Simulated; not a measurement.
**Geometry relaxation, with input and output: Al (part 1 of 2)**

- system: Al (slab, 24 atoms in the cell)
- method: DFT PBEsol, scalar-relativistic, plane waves, PAW, no spin polarisation

The structure derives from a Materials Project entry. The input holds or restrains some coordinates. Forces given for the steps count only the free coordinates. It belongs to a series of runs on one base structure; here: clean surface, atoms relaxed.

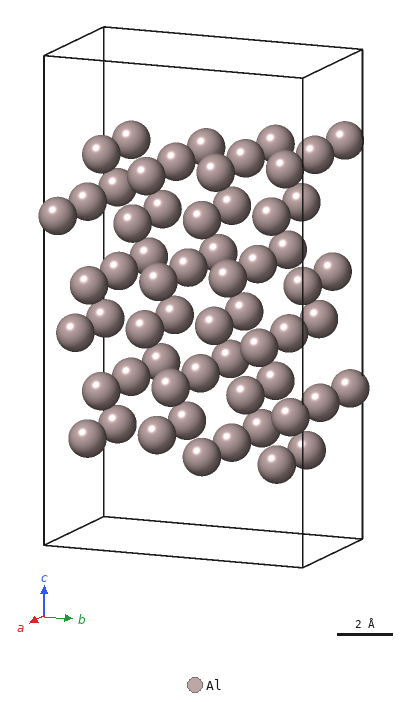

*The starting structure (spheres-only view of the 2 × 1 repeat of the cell, with the vacuum cut short, seen slightly off an axis). An atom can appear more than once, as a periodic image.*

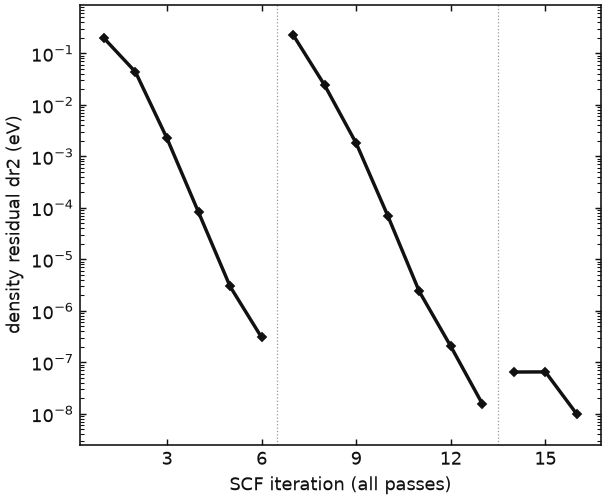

*Convergence of the self-consistent field: density residual dr2 against the SCF iteration. The dotted lines part the SCF passes of the relaxation: geometry steps, rejected trials and re-solves on a re-selected basis.*

The passes take 6, 7 and 3 iterations.

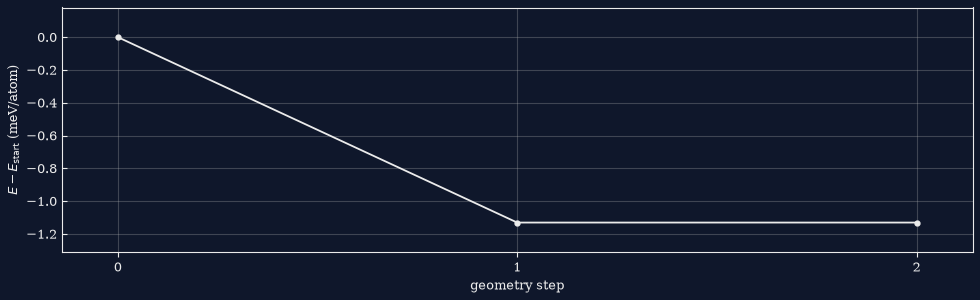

*Progress of the restrained relaxation, step by step (the first geometry is step 0 here and step 1 in the log).*

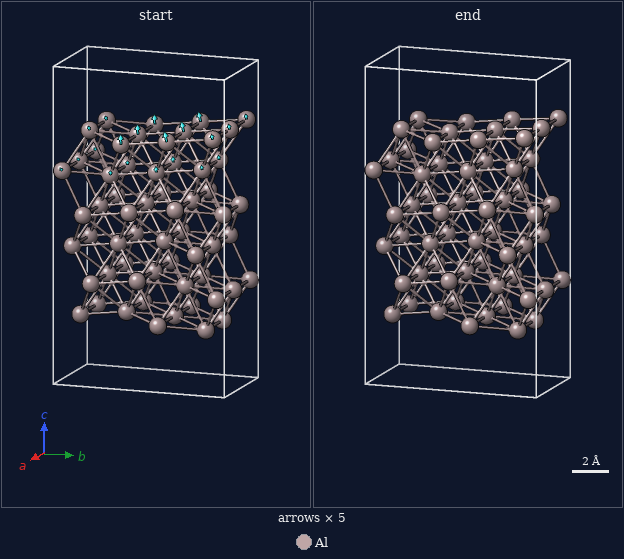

*Before (left) and after (right) the restrained relaxation, at one scale (ball-and-stick view of the 2 × 1 repeat of the cell, with the vacuum cut short, seen slightly off an axis). The teal arrows give the displacements, magnified 5 times.*

Over 2 geometry steps the energy falls by 1.1 meV per atom. Largest force component: 0.19 eV/Å at the start, 0.022 eV/Å at the end. The largest moves, 0.13 Å, are those of Al21 and Al22. The cell doesn't change. Among the contacts that change: Al20–Al22 2.817 → 2.873 Å, Al17–Al21 2.827 → 2.882 Å, Al15–Al20 2.817 → 2.860 Å, Al14–Al18 2.827 → 2.863 Å. (Atoms are counted from 1 in the order of the input.)

These pictures come from the run below.

Input file:
```yaml
crystal:
  lattice:
    - [2.82707702, 0.0, 0.0]
    - [0.0, 10.40958991, 0.0]
    - [0.0, 0.0, 31.5228390497]
  atoms:
    - { symbol: Al, position: [0.5, 0.84219727, 0.3172303099] }
    - { symbol: Al, position: [0.5, 0.11063672, 0.3286534208] }
    - { symbol: Al, position: [0.0, 0.61063672, 0.3286534208] }
    - { symbol: Al, position: [0.50000001, 0.37907618, 0.3400765223] }
    - { symbol: Al, position: [0.0, 0.95283399, 0.3857689472] }
    - { symbol: Al, position: [0.0, 0.22127344, 0.3971920487] }
    - { symbol: Al, position: [0.5, 0.72127344, 0.3971920487] }
    - { symbol: Al, position: [1.0e-08, 0.4897129, 0.4086151596] }
    - { symbol: Al, position: [0.5, 0.06347071, 0.4543075751] }
    - { symbol: Al, position: [0.5, 0.33191017, 0.465730686] }
    - { symbol: Al, position: [0.0, 0.83191017, 0.465730686] }
    - { symbol: Al, position: [0.50000001, 0.60034962, 0.4771537876] }
    - { symbol: Al, position: [0.0, 0.17410743, 0.5228462124] }
    - { symbol: Al, position: [0.0, 0.44254689, 0.534269314] }
    - { symbol: Al, position: [0.5, 0.94254689, 0.534269314] }
    - { symbol: Al, position: [1.0e-08, 0.71098634, 0.5456924249] }
    - { symbol: Al, position: [0.5, 0.28474416, 0.5913848404] }
    - { symbol: Al, position: [0.5, 0.55318361, 0.6028079513] }
    - { symbol: Al, position: [0.0, 0.05318361, 0.6028079513] }
    - { symbol: Al, position: [0.50000001, 0.82162306, 0.6142310528] }
    - { symbol: Al, position: [0.0, 0.39538088, 0.6599234777] }
    - { symbol: Al, position: [0.0, 0.66382033, 0.6713465792] }
    - { symbol: Al, position: [0.5, 0.16382033, 0.6713465792] }
    - { symbol: Al, position: [1.0e-08, 0.93225979, 0.6827696901] }
basis:
  ecutwfc: 420.0
  fft_grid_basis: typed
kpoints:
  mp_grid: { grid: [9, 3, 1] }
hamiltonian:
  xc: pbesol
  pseudopotentials: { kind: paw }
scf:
  occupations: { method: gaussian, width: 0.1 }
output:
  forces: true
  eigenvalues: true
efield:
  axis: 3
  dipole_correction: true
  ramp_width: 0.04
relax:
  adjacent_minimum: "off"
  f_tol: 0.04
  max_steps: 40
  constraints: [{ sites: [0, 1, 2, 3, 4, 5, 6, 7, 8, 9, 10, 11] }]
```

Run as:
```bash
dft run input.yaml --threads 4 --pin off --max-ram 8847MiB --backend cpu --events-out ev --progress --plain --runs-dir out
```

What the program printed:
```
Engine: dft, aarch64-unknown-linux-gnu
Pseudopotentials: kind: paw
Pseudopotential: Al, paw, valence charge 3, recommended cutoff 420 eV (normal), Al.paw
Functional definition: PBEsol
  exchange = pbesol_x
  correlation = pbesol_c
Crystal: 24 atoms, lattice volume = 927.677 Å³
Basis set: ecut = 420 eV, 18183 PW (Γ), exchange–correlation on 40×144×432 points (8 copies of the dense FFT grid, shifted against one another)
Bands: 60, of which v1, the nominal top of the filled ones, is band 36 counted from 1 (35 counted from 0)
Symmetry: 2 space group operations
k-points: 10 of 27 (time reversal used)
Non-local potential: Al, projectors of the file, l = 0: 2, l = 1: 2, l = 2: 1
PAW form: soft (Blöchl's): semilocal exchange-correlation on the pseudo side does not see the compensation charge
PAW frozen core: Al, regenerated for the run's functional, and the local potential with it (the file was generated under x = pbe(κ = 0.804, μ = 0.2195149727645171), c = pbe(β = 0.06672455060314922))
PAW one-centre angular grid: Al, 110 points (default); XC on 64 Gauss nodes
Initial density: superposition of atomic densities (neutral atoms: chi_scale 0, normalization atom), corrected by the library's trained network
Initial wavefunctions: pseudopotential atomic-orbital guess
Functional: x = pbesol(κ = 0.804, μ = 0.12345679012345678), c = pbesol(β = 0.046)
SCF iter   1: F=—  HF=-12585.158415 eV  |F-HF|=—  |Δ(HF+E_count)|=         —  Δρ=1.63e-3  dr2=1.98e-1  ethr=1.77e-3  p=-0.000 e·Å  D=-1.98e-10 V/Å  ΔV_dip=0.00 eV  dr2_dipole=8.53e-8  V_vac-E_F(+/−)=4.14/4.14 eV  ⟨swp⟩=15.3  Hψ=4140  notcnv=0  defer=13
efield: sawtooth ramp at fractional position 0.9800 (placed from the atoms, in the widest stretch of the axis that holds none; the zero of the levels goes with the place), width 0.0400; the density the first Hamiltonian is built on has a dipole p = -0.000 e·Å; the dipole correction subtracts the counter field D = -1.98e-10 V/Å, which shifts the + side's vacuum level by +0.00 eV against the − side's; the planar-averaged density in the ramp window peaks in size at 1.1e-6 e/Å³
preconditioner: auto → LDOS  [metal: Δε(μ)=0.011 eV  Ē_g=6.572 eV  σ=0.100 eV  W_gap=0.06  n_scr=76 (ndim 8)  ℏωp=10.3 eV  f_vac=0.501  D(μ)=8.22/eV (n_scr^D=40)  β→1.0]
SCF iter   2: F=—  HF=-12585.148718 eV  |F-HF|=—  |Δ(HF+E_count)|=   9.70e-3  Δρ=7.17e-4  dr2=4.37e-2  ethr=2.75e-4  p=0.000 e·Å  D=3.27e-5 V/Å  ΔV_dip=-0.00 eV  dr2_dipole=3.63e-7  V_vac-E_F(+/−)=4.15/4.15 eV  ⟨swp⟩=2.2  Hψ=890  notcnv=0  defer=61
SCF iter   3: F=—  HF=-12585.145848 eV  |F-HF|=—  |Δ(HF+E_count)|=   2.87e-3  Δρ=1.55e-4  dr2=2.24e-3  ethr=6.07e-5  p=0.000 e·Å  D=1.94e-5 V/Å  ΔV_dip=-0.00 eV  dr2_dipole=1.99e-10  V_vac-E_F(+/−)=4.18/4.18 eV  ⟨swp⟩=2.6  Hψ=697  notcnv=0  defer=61
SCF iter   4: F=—  HF=-12585.146039 eV  |F-HF|=—  |Δ(HF+E_count)|=   1.91e-4  Δρ=4.34e-5  dr2=8.21e-5  ethr=3.11e-6  p=0.000 e·Å  D=3.94e-6 V/Å  ΔV_dip=-0.00 eV  dr2_dipole=4.71e-9  V_vac-E_F(+/−)=4.18/4.18 eV  ⟨swp⟩=2.2  Hψ=850  notcnv=0  defer=58
iter 5 did not close the SCF: its close was put off for the readings that it lacked (scf_convergence_deferred on its scf_iter line)
SCF iter   5: F=-12585.146041 eV  HF=-12585.146040 eV  |F-HF|=7.10e-7  |Δ(HF+E_count)|=   8.37e-7  Δρ=1.20e-5  dr2=2.98e-6  ethr=1.14e-7  p=0.000 e·Å  D=1.16e-6 V/Å  ΔV_dip=-0.00 eV  dr2_dipole=6.31e-11  V_vac-E_F(+/−)=4.18/4.18 eV  ⟨swp⟩=2.0  Hψ=768  notcnv=0  defer=57
SCF iter   6: F=-12585.146042 eV  HF=-12585.146042 eV  |F-HF|=1.72e-7  |Δ(HF+E_count)|=   1.74e-6  Δρ=3.56e-6  dr2=3.04e-7  ethr=4.15e-9  p=0.000 e·Å  D=4.23e-7 V/Å  ΔV_dip=-0.00 eV  dr2_dipole=4.52e-12  V_vac-E_F(+/−)=4.18/4.18 eV  ⟨swp⟩=36.6  Hψ=4409  notcnv=0
SCF 1 converged in 6 iterations: F = -12585.146042 eV  dr2 = 3.04e-7
  greatest PAW one-centre occupation: 0.479 electrons in one spin orbital (limit 2), on the Al atom at site 1 (counted from 0), in its partial waves of l = 0
relax step   1: F+E_penalty+E_count = -12585.14604225 eV  Δ(F+E_penalty+E_count) = +0.000e0 eV  max|allowed force component| = 1.883e-1 eV/Å  Δτ_max = 0.0000 Å  (6 SCF iters, dr2 threshold 4.00e-5 eV, accepted)
Initial density: handed on by an earlier stage of this run
Initial wavefunctions: those handed on with the density
iter 1 solved again at ethr=3.84e-4 eV; its pass at ethr=3.10e-3 eV (dr2=2.76e-1 eV) is discarded
SCF iter   1: F=—  HF=-12585.193528 eV  |F-HF|=—  |Δ(HF+E_count)|=         —  Δρ=1.50e-3  dr2=2.29e-1  ethr=3.84e-4  p=0.000 e·Å  D=4.24e-7 V/Å  ΔV_dip=-0.00 eV  dr2_dipole=2.00e-4  V_vac-E_F(+/−)=4.16/4.16 eV  ⟨swp⟩=1.0  Hψ=2045  notcnv=0  defer=149
efield: sawtooth ramp at fractional position 0.9800 (handed on by an earlier solve), width 0.0400; the density the first Hamiltonian is built on has a dipole p = 0.000 e·Å; the dipole correction subtracts the counter field D = 4.24e-7 V/Å, which shifts the + side's vacuum level by -0.00 eV against the − side's; the planar-averaged density in the ramp window peaks in size at 4.7e-8 e/Å³
preconditioner: auto → LDOS  [metal: Δε(μ)=0.058 eV  Ē_g=6.523 eV  σ=0.100 eV  W_gap=0.30  n_scr=76 (ndim 8)  ℏωp=10.3 eV  f_vac=0.496  D(μ)=8.56/eV (n_scr^D=44)  β→1.0]
SCF iter   2: F=—  HF=-12585.175085 eV  |F-HF|=—  |Δ(HF+E_count)|=   1.84e-2  Δρ=5.80e-4  dr2=2.41e-2  ethr=3.18e-4  p=-0.005 e·Å  D=-8.82e-4 V/Å  ΔV_dip=0.03 eV  dr2_dipole=4.14e-4  V_vac-E_F(+/−)=4.21/4.18 eV  ⟨swp⟩=2.5  Hψ=704  notcnv=0  defer=149
SCF iter   3: F=—  HF=-12585.173043 eV  |F-HF|=—  |Δ(HF+E_count)|=   2.04e-3  Δρ=1.29e-4  dr2=1.80e-3  ethr=3.35e-5  p=0.001 e·Å  D=2.38e-4 V/Å  ΔV_dip=-0.01 eV  dr2_dipole=5.33e-5  V_vac-E_F(+/−)=4.17/4.18 eV  ⟨swp⟩=2.0  Hψ=668  notcnv=0  defer=149
SCF iter   4: F=—  HF=-12585.173176 eV  |F-HF|=—  |Δ(HF+E_count)|=   1.33e-4  Δρ=3.01e-5  dr2=7.06e-5  ethr=2.50e-6  p=0.001 e·Å  D=1.49e-4 V/Å  ΔV_dip=-0.00 eV  dr2_dipole=2.09e-9  V_vac-E_F(+/−)=4.17/4.18 eV  ⟨swp⟩=1.7  Hψ=751  notcnv=0  defer=149
SCF iter   5: F=—  HF=-12585.173177 eV  |F-HF|=—  |Δ(HF+E_count)|=   1.57e-6  Δρ=7.91e-6  dr2=2.38e-6  ethr=3.08e-9  p=0.001 e·Å  D=1.57e-4 V/Å  ΔV_dip=-0.00 eV  dr2_dipole=1.75e-8  V_vac-E_F(+/−)=4.17/4.18 eV  ⟨swp⟩=30.2  Hψ=4859  notcnv=0
iter 6 did not close the SCF: its close was put off until two iterations running show no level that it waits for move by more than its bar (scf_convergence_deferred on its scf_iter line)
SCF iter   6: F=-12585.173178 eV  HF=-12585.173178 eV  |F-HF|=1.13e-8  |Δ(HF+E_count)|=   7.32e-7  Δρ=2.29e-6  dr2=2.04e-7  ethr=3.08e-9  p=0.001 e·Å  D=1.75e-4 V/Å  ΔV_dip=-0.01 eV  dr2_dipole=1.24e-13  V_vac-E_F(+/−)=4.17/4.18 eV  ⟨swp⟩=10.2  Hψ=2221  notcnv=0
SCF iter   7: F=-12585.173178 eV  HF=-12585.173178 eV  |F-HF|=1.82e-8  |Δ(HF+E_count)|=   1.00e-7  Δρ=6.65e-7  dr2=1.56e-8  ethr=2.83e-10  p=0.001 e·Å  D=1.84e-4 V/Å  ΔV_dip=-0.01 eV  dr2_dipole=1.88e-9  V_vac-E_F(+/−)=4.17/4.18 eV  ⟨swp⟩=6.7  Hψ=1870  notcnv=0
SCF 2 converged in 7 iterations: F = -12585.173178 eV  dr2 = 1.56e-8
  greatest PAW one-centre occupation: 0.480 electrons in one spin orbital (limit 2), on the Al atom at site 21 (counted from 0), in its partial waves of l = 0
relax step   2: F+E_penalty+E_count = -12585.17317812 eV  Δ(F+E_penalty+E_count) = -2.714e-2 eV  max|allowed force component| = 2.187e-2 eV/Å  Δτ_max = 0.1318 Å  (7 SCF iters, dr2 threshold 2.22e-6 eV, accepted)
iter 1 solved again at ethr=8.03e-11 eV; its pass at ethr=3.10e-3 eV (dr2=5.79e-8 eV) is discarded
SCF iter   1: F=—  HF=-12585.173020 eV  |F-HF|=—  |Δ(HF+E_count)|=         —  Δρ=1.66e-6  dr2=6.47e-8  ethr=8.03e-11  p=0.001 e·Å  D=1.84e-4 V/Å  ΔV_dip=-0.01 eV  dr2_dipole=9.62e-9  V_vac-E_F(+/−)=4.17/4.18 eV  ⟨swp⟩=2.0  Hψ=1806  notcnv=0
efield: sawtooth ramp at fractional position 0.9800 (handed on by an earlier solve), width 0.0400; the density the first Hamiltonian is built on has a dipole p = 0.001 e·Å; the dipole correction subtracts the counter field D = 1.84e-4 V/Å, which shifts the + side's vacuum level by -0.01 eV against the − side's; the planar-averaged density in the ramp window peaks in size at 2.3e-8 e/Å³
preconditioner: auto → LDOS  [metal: Δε(μ)=0.053 eV  Ē_g=6.526 eV  σ=0.100 eV  W_gap=0.29  n_scr=76 (ndim 8)  ℏωp=10.3 eV  f_vac=0.497  D(μ)=8.67/eV (n_scr^D=44)  β→1.0]
SCF iter   2: F=—  HF=-12585.173178 eV  |F-HF|=—  |Δ(HF+E_count)|=   1.58e-4  Δρ=1.62e-6  dr2=6.51e-8  ethr=8.03e-11  p=0.001 e·Å  D=1.86e-4 V/Å  ΔV_dip=-0.01 eV  dr2_dipole=5.23e-9  V_vac-E_F(+/−)=4.17/4.18 eV  ⟨swp⟩=8.0  Hψ=2707  notcnv=0
SCF iter   3: F=-12585.173178 eV  HF=-12585.173178 eV  |F-HF|=4.56e-9  |Δ(HF+E_count)|=   1.12e-8  Δρ=7.41e-7  dr2=9.77e-9  ethr=8.03e-11  p=0.001 e·Å  D=1.86e-4 V/Å  ΔV_dip=-0.01 eV  dr2_dipole=6.07e-10  V_vac-E_F(+/−)=4.17/4.18 eV  ⟨swp⟩=6.0  Hψ=1856  notcnv=0
SCF 3 converged in 3 iterations: F = -12585.173178 eV  dr2 = 9.77e-9
```

Timing: the PBEsol relaxation behind this (24 atoms in its input) took 62 s (wall time) on 4 threads of Arm Neoverse V1, with a peak memory of 1.6 GiB. The host was shared, and the program was a development build.
